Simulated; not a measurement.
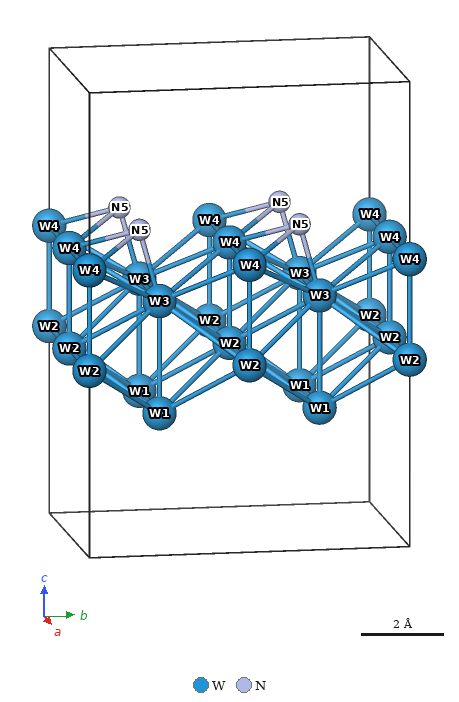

**Figure 1.** The starting structure (ball-and-stick view of the 2 × 2 repeat of the cell, with the vacuum cut short, seen slightly off an axis; atoms are numbered from 1 in the order of the input). An atom can appear more than once, as a periodic image.

**W4N: geometry relaxation (part 1 of 2)**

W4N (slab, 5 atoms in the cell), computed with DFT LDA, scalar-relativistic, plane waves, PAW, PAW set soft_1, no spin polarisation.

The structure derives from an entry of the Crystallography Open Database. The input holds or restrains some coordinates. Forces given for the steps count only the free coordinates. Figures and captions count atoms from 1; the log counts them from 0 in places.

## Input
```yaml
crystal:
  lattice:
    - [2.8093052383, 0.0, 0.0]
    - [0.0, 3.9729575688, 0.0]
    - [0.0, 0.0, 19.4074369602]
  atoms:
    - { symbol: W, position: [0.5, 0.5, 0.2061065564] }
    - { symbol: W, position: [0.0, 0.0, 0.2784835849] }
    - { symbol: W, position: [0.5, 0.5, 0.3501454747] }
    - { symbol: W, position: [0.0, 0.0, 0.4074436504] }
    - { symbol: "N", position: [0.5, 0.375, 0.442481765] }
basis:
  ecutwfc: 420
kpoints:
  mp_grid: { grid: [9, 7, 1] }
hamiltonian:
  xc: lda
  pseudopotentials: { kind: paw, paw: { folder: soft_1 } }
scf:
  occupations: { method: gaussian, width: 0.1 }
output:
  forces: true
  eigenvalues: true
  write_density: true
  write_potential: true
  elf: true
  volumetric_format: npy
relax:
  adjacent_minimum: "off"
  f_tol: 0.025
  max_steps: 16
  constraints: [{ sites: [0, 1, 2, 3] }, { sites: [4], fix: xy }]
efield:
  axis: 3
  dipole_correction: true
  ramp_width: 0.04
```

Launch command:
```bash
dft run input.yaml --threads 2 --pin off --max-ram 6144MiB --backend cpu --events-out ev --progress --plain --runs-dir out
```

## What the program printed
```
Warning: [file] the record states the generating functional pbe (its physics header spells it `PBE`), which answers neither for hamiltonian.xc's functional nor for the lda family's — results may be inconsistent (PPs are generated against a specific XC)
Warning: [file] the record states the generating functional pbe (its physics header spells it `PBE`), which answers neither for hamiltonian.xc's functional nor for the lda family's — results may be inconsistent (PPs are generated against a specific XC)
Engine: dft, x86_64-unknown-linux-gnu
Pseudopotentials: kind: paw
Pseudopotential: W, paw, valence charge 14, recommended cutoff 420 eV (normal), [file]
Pseudopotential: N, paw, valence charge 5, recommended cutoff 420 eV (normal), [file]
Functional definition: SPW92
  exchange = slater_x
  correlation = pw_c
Crystal: 5 atoms, lattice volume = 216.611 Å³
Basis set: ecut = 420 eV, 4249 PW (Γ)
Bands: 37, of which v1, the nominal top of the filled ones, is band 31 counted from 1 (30 counted from 0)
Symmetry: 2 space group operations
Space group: Pm (ITA 6), of the structure as read, at distance tolerance 6.0e-5 Å
k-points: 20 of 63 (time reversal used)
Non-local potential: W, projectors of the file, l = 0: 3, l = 1: 2, l = 2: 2, l = 3: 1
Non-local potential: N, projectors of the file, l = 0: 2, l = 1: 2, l = 2: 1
PAW form: soft (Blöchl's): semilocal exchange-correlation on the pseudo side does not see the compensation charge
PAW frozen core: W, regenerated for the run's functional, and the local potential with it (the file was generated under x = pbe(κ = 0.804, μ = 0.2195149727645171), c = pbe(β = 0.06672455060314922))
PAW frozen core: N, regenerated for the run's functional, and the local potential with it (the file was generated under x = pbe(κ = 0.804, μ = 0.2195149727645171), c = pbe(β = 0.06672455060314922))
PAW one-centre angular grid: W, 590 points (default); XC on 64 Gauss nodes
PAW one-centre angular grid: N, 110 points (default); XC on 64 Gauss nodes
Initial density: superposition of atomic densities (neutral atoms: chi_scale 0, normalization atom)
Initial wavefunctions: pseudopotential atomic-orbital guess
Functional: x = slater, c = lda
SCF iter   1: F=—  HF=-40895.253478 eV  |F-HF|=—  |Δ(HF+E_count)|=         —  Δρ=6.53e-2  dr2=5.27e1  ethr=3.10e-3  p=0.000 e·Å  D=1.53e-6 V/Å  ΔV_dip=-0.00 eV  dr2_dipole=1.18e1  V_vac-E_F(+/−)=7.95/7.95 eV  ⟨swp⟩=9.8  Hψ=3994  notcnv=0
efield: sawtooth ramp at fractional position 0.8043 (placed from the atoms, in the widest stretch of the axis that holds none; the zero of the levels goes with the place), width 0.0400; the density the first Hamiltonian is built on has a dipole p = 0.000 e·Å; the dipole correction subtracts the counter field D = 1.53e-6 V/Å, which shifts the + side's vacuum level by -0.00 eV against the − side's; the planar-averaged density in the ramp window peaks in size at 1.4e-6 e/Å³
preconditioner: auto → LDOS  [metal: Δε(μ)=0.015 eV  Ē_g=6.273 eV  σ=0.100 eV  W_gap=0.09  n_scr=30 (ndim 8)  ℏωp=13.6 eV  f_vac=0.585  D(μ)=4.35/eV (n_scr^D=24)  β→1.0]
SCF iter   2: F=—  HF=-40894.448734 eV  |F-HF|=—  |Δ(HF+E_count)|=   8.05e-1  Δρ=6.15e-2  dr2=7.00e1  ethr=3.10e-3  p=-0.201 e·Å  D=-1.68e-1 V/Å  ΔV_dip=3.25 eV  dr2_dipole=1.79e1  V_vac-E_F(+/−)=5.12/1.87 eV  ⟨swp⟩=4.8  Hψ=2113  notcnv=0  defer=26
SCF iter   3: F=—  HF=-40890.511161 eV  |F-HF|=—  |Δ(HF+E_count)|=    3.94e0  Δρ=9.82e-3  dr2=3.68e-1  ethr=3.10e-3  p=-0.054 e·Å  D=-4.54e-2 V/Å  ΔV_dip=0.88 eV  dr2_dipole=2.49e-2  V_vac-E_F(+/−)=5.86/4.98 eV  ⟨swp⟩=4.2  Hψ=1841  notcnv=0  defer=22
SCF iter   4: F=—  HF=-40890.457995 eV  |F-HF|=—  |Δ(HF+E_count)|=   5.32e-2  Δρ=4.93e-3  dr2=1.25e-1  ethr=6.03e-4  p=-0.074 e·Å  D=-6.21e-2 V/Å  ΔV_dip=1.21 eV  dr2_dipole=1.73e-2  V_vac-E_F(+/−)=5.60/4.40 eV  ⟨swp⟩=3.0  Hψ=1414  notcnv=0  defer=24
SCF iter   5: F=—  HF=-40890.441053 eV  |F-HF|=—  |Δ(HF+E_count)|=   1.69e-2  Δρ=1.89e-3  dr2=5.13e-2  ethr=2.06e-4  p=-0.065 e·Å  D=-5.44e-2 V/Å  ΔV_dip=1.05 eV  dr2_dipole=1.09e-2  V_vac-E_F(+/−)=5.45/4.39 eV  ⟨swp⟩=2.1  Hψ=1081  notcnv=0  defer=24
SCF iter   6: F=—  HF=-40890.439146 eV  |F-HF|=—  |Δ(HF+E_count)|=   1.91e-3  Δρ=6.58e-4  dr2=2.27e-3  ethr=8.40e-5  p=-0.062 e·Å  D=-5.14e-2 V/Å  ΔV_dip=1.00 eV  dr2_dipole=3.09e-4  V_vac-E_F(+/−)=5.42/4.43 eV  ⟨swp⟩=1.6  Hψ=759  notcnv=0  defer=24
SCF iter   7: F=—  HF=-40890.439272 eV  |F-HF|=—  |Δ(HF+E_count)|=   1.26e-4  Δρ=2.59e-4  dr2=2.21e-4  ethr=3.73e-6  p=-0.062 e·Å  D=-5.16e-2 V/Å  ΔV_dip=1.00 eV  dr2_dipole=2.29e-5  V_vac-E_F(+/−)=5.43/4.42 eV  ⟨swp⟩=2.3  Hψ=1070  notcnv=0  defer=24
SCF iter   8: F=—  HF=-40890.439315 eV  |F-HF|=—  |Δ(HF+E_count)|=   4.29e-5  Δρ=6.07e-5  dr2=2.42e-5  ethr=3.62e-7  p=-0.062 e·Å  D=-5.17e-2 V/Å  ΔV_dip=1.00 eV  dr2_dipole=3.50e-6  V_vac-E_F(+/−)=5.42/4.42 eV  ⟨swp⟩=2.1  Hψ=1056  notcnv=0  defer=24
SCF iter   9: F=-40890.439322 eV  HF=-40890.439324 eV  |F-HF|=1.45e-6  |Δ(HF+E_count)|=   8.60e-6  Δρ=2.58e-5  dr2=3.59e-6  ethr=2.56e-8  p=-0.062 e·Å  D=-5.17e-2 V/Å  ΔV_dip=1.00 eV  dr2_dipole=5.53e-7  V_vac-E_F(+/−)=5.42/4.42 eV  ⟨swp⟩=23.4  Hψ=7970  notcnv=0
SCF 1 converged in 9 iterations: F = -40890.439322 eV  dr2 = 3.59e-6
  greatest PAW one-centre occupation: 0.999 electrons in one spin orbital (limit 2), on the W atom at site 2 (counted from 0), in its partial waves of l = 0
relax step   1: F+E_penalty+E_count = -40890.43932223 eV  Δ(F+E_penalty+E_count) = +0.000e0 eV  max|allowed force component| = 2.136e-1 eV/Å  Δτ_max = 0.0000 Å  (9 SCF iters, dr2 threshold 1.56e-5 eV, accepted)
Initial density: handed on by an earlier stage of this run
Initial wavefunctions: those handed on with the density
iter 1 solved again at ethr=1.52e-6 eV; its pass at ethr=3.10e-3 eV (dr2=9.27e-4 eV) is discarded
SCF iter   1: F=—  HF=-40890.440215 eV  |F-HF|=—  |Δ(HF+E_count)|=         —  Δρ=3.59e-4  dr2=9.29e-4  ethr=1.52e-6  p=-0.062 e·Å  D=-5.17e-2 V/Å  ΔV_dip=1.00 eV  dr2_dipole=3.95e-4  V_vac-E_F(+/−)=5.42/4.42 eV  ⟨swp⟩=1.9  Hψ=2038  notcnv=0
efield: sawtooth ramp at fractional position 0.8043 (handed on by an earlier solve), width 0.0400; the density the first Hamiltonian is built on has a dipole p = -0.062 e·Å; the dipole correction subtracts the counter field D = -5.17e-2 V/Å, which shifts the + side's vacuum level by +1.00 eV against the − side's; the planar-averaged density in the ramp window peaks in size at 2.2e-6 e/Å³
preconditioner: auto → LDOS  [metal: Δε(μ)=0.002 eV  Ē_g=5.388 eV  σ=0.100 eV  W_gap=0.01  n_scr=30 (ndim 8)  ℏωp=13.6 eV  f_vac=0.596  D(μ)=4.51/eV (n_scr^D=24)  β→1.0]
SCF iter   2: F=—  HF=-40890.440144 eV  |F-HF|=—  |Δ(HF+E_count)|=   7.19e-5  Δρ=2.16e-4  dr2=1.47e-4  ethr=1.52e-6  p=-0.064 e·Å  D=-5.31e-2 V/Å  ΔV_dip=1.03 eV  dr2_dipole=1.21e-5  V_vac-E_F(+/−)=5.44/4.41 eV  ⟨swp⟩=2.0  Hψ=1010  notcnv=0
SCF iter   3: F=—  HF=-40890.440121 eV  |F-HF|=—  |Δ(HF+E_count)|=   2.25e-5  Δρ=6.17e-5  dr2=1.47e-5  ethr=2.41e-7  p=-0.063 e·Å  D=-5.29e-2 V/Å  ΔV_dip=1.03 eV  dr2_dipole=5.60e-7  V_vac-E_F(+/−)=5.44/4.42 eV  ⟨swp⟩=3.0  Hψ=1350  notcnv=0
SCF iter   4: F=-40890.440119 eV  HF=-40890.440119 eV  |F-HF|=2.42e-7  |Δ(HF+E_count)|=   2.33e-6  Δρ=1.47e-5  dr2=1.10e-6  ethr=4.67e-9  p=-0.063 e·Å  D=-5.30e-2 V/Å  ΔV_dip=1.03 eV  dr2_dipole=2.42e-7  V_vac-E_F(+/−)=5.44/4.41 eV  ⟨swp⟩=17.6  Hψ=7389  notcnv=0
SCF 2 converged in 4 iterations: F = -40890.440119 eV  dr2 = 1.10e-6
relax step   2: F+E_penalty+E_count = -40890.44011858 eV  Δ(F+E_penalty+E_count) = -7.964e-4 eV  max|allowed force component| = 6.201e-2 eV/Å  Δτ_max = 0.0058 Å  (4 SCF iters, dr2 threshold 2.85e-6 eV, accepted)
SCF iter   1: F=—  HF=-40890.440122 eV  |F-HF|=—  |Δ(HF+E_count)|=         —  Δρ=1.54e-4  dr2=1.88e-4  ethr=2.60e-6  p=-0.063 e·Å  D=-5.30e-2 V/Å  ΔV_dip=1.03 eV  dr2_dipole=8.15e-5  V_vac-E_F(+/−)=5.44/4.42 eV  ⟨swp⟩=2.0  Hψ=1254  notcnv=0
efield: sawtooth ramp at fractional position 0.8043 (handed on by an earlier solve), width 0.0400; the density the first Hamiltonian is built on has a dipole p = -0.063 e·Å; the dipole correction subtracts the counter field D = -5.30e-2 V/Å, which shifts the + side's vacuum level by +1.03 eV against the − side's; the planar-averaged density in the ramp window peaks in size at 2.3e-6 e/Å³
preconditioner: auto → LDOS  [metal: Δε(μ)=0.004 eV  Ē_g=5.385 eV  σ=0.100 eV  W_gap=0.02  n_scr=30 (ndim 8)  ℏωp=13.6 eV  f_vac=0.596  D(μ)=4.53/eV (n_scr^D=26)  β→1.0]
SCF iter   2: F=—  HF=-40890.440111 eV  |F-HF|=—  |Δ(HF+E_count)|=   1.15e-5  Δρ=9.28e-5  dr2=2.65e-5  ethr=3.08e-7  p=-0.064 e·Å  D=-5.36e-2 V/Å  ΔV_dip=1.04 eV  dr2_dipole=2.09e-6  V_vac-E_F(+/−)=5.45/4.41 eV  ⟨swp⟩=2.0  Hψ=1176  notcnv=0
SCF iter   3: F=—  HF=-40890.440191 eV  |F-HF|=—  |Δ(HF+E_count)|=   8.02e-5  Δρ=2.67e-5  dr2=2.56e-6  ethr=4.34e-8  p=-0.064 e·Å  D=-5.35e-2 V/Å  ΔV_dip=1.04 eV  dr2_dipole=1.22e-7  V_vac-E_F(+/−)=5.45/4.41 eV  ⟨swp⟩=3.1  Hψ=1312  notcnv=0
SCF iter   4: F=—  HF=-40890.440191 eV  |F-HF|=—  |Δ(HF+E_count)|=   9.59e-8  Δρ=7.16e-6  dr2=3.00e-7  ethr=4.20e-9  p=-0.064 e·Å  D=-5.36e-2 V/Å  ΔV_dip=1.04 eV  dr2_dipole=4.03e-8  V_vac-E_F(+/−)=5.45/4.41 eV  ⟨swp⟩=2.4  Hψ=1187  notcnv=0
SCF iter   5: F=-40890.440191 eV  HF=-40890.440191 eV  |F-HF|=1.13e-8  |Δ(HF+E_count)|=   1.44e-7  Δρ=3.32e-6  dr2=5.12e-8  ethr=1.64e-10  p=-0.064 e·Å  D=-5.36e-2 V/Å  ΔV_dip=1.04 eV  dr2_dipole=5.03e-10  V_vac-E_F(+/−)=5.45/4.41 eV  ⟨swp⟩=15.4  Hψ=6523  notcnv=0
SCF 3 converged in 5 iterations: F = -40890.440191 eV  dr2 = 5.12e-8
relax step   3: F+E_penalty+E_count = -40890.44019103 eV  Δ(F+E_penalty+E_count) = -7.245e-5 eV  max|allowed force component| = 9.038e-4 eV/Å  Δτ_max = 0.0024 Å  (5 SCF iters, accepted)
```

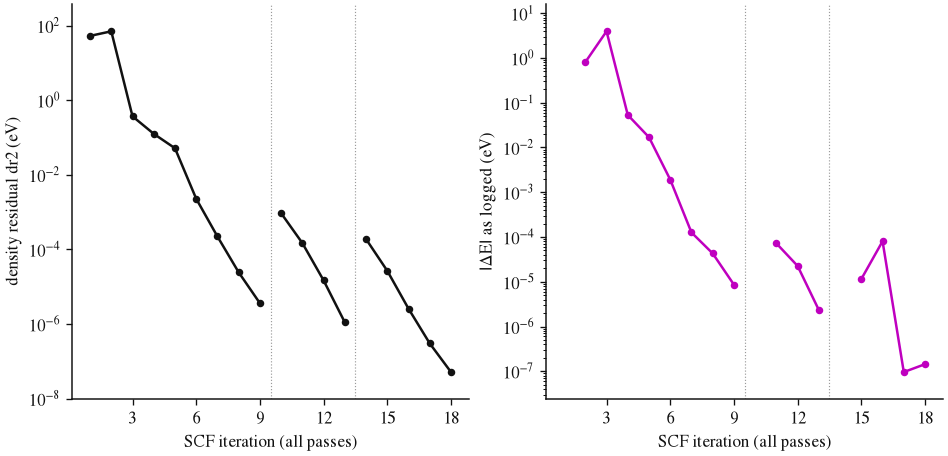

**Figure 2.** Convergence of the self-consistent field: density residual dr2 and size of the energy change against the SCF iteration. The dotted lines part the SCF passes of the relaxation: geometry steps, rejected trials and re-solves on a re-selected basis. The passes take 9, 4 and 5 iterations.

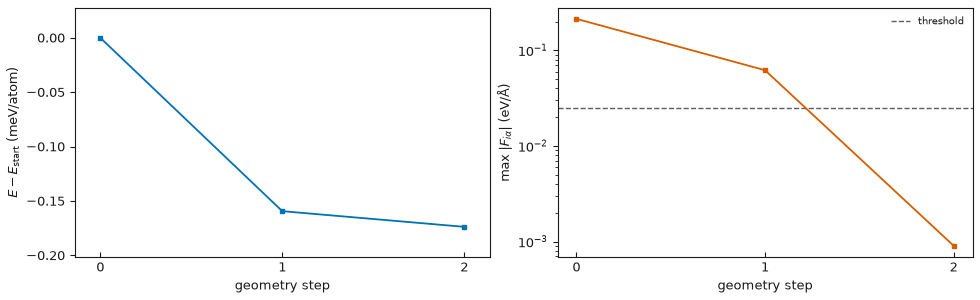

**Figure 3.** Progress of the restrained relaxation, step by step (the first geometry is step 0 here and step 1 in the log). Over 2 geometry steps the energy falls by 0.2 meV per atom. The largest force component goes from 0.21 to 0.0009 eV/Å. N5 moves most: 0.008 Å. W stays in place. The cell stays as it was. Among the contacts that change: W3–N5 1.860 → 1.867 Å. (Atoms are counted from 1 in the order of the input.)

Time and hardware: the LDA relaxation behind this (5 atoms in its input) needed 30 s on 2 threads of Intel Xeon Platinum 8259CL (Skylake/Cascade Lake), with a peak memory of 0.52 GiB. The host was shared with other jobs. The program was a development build.
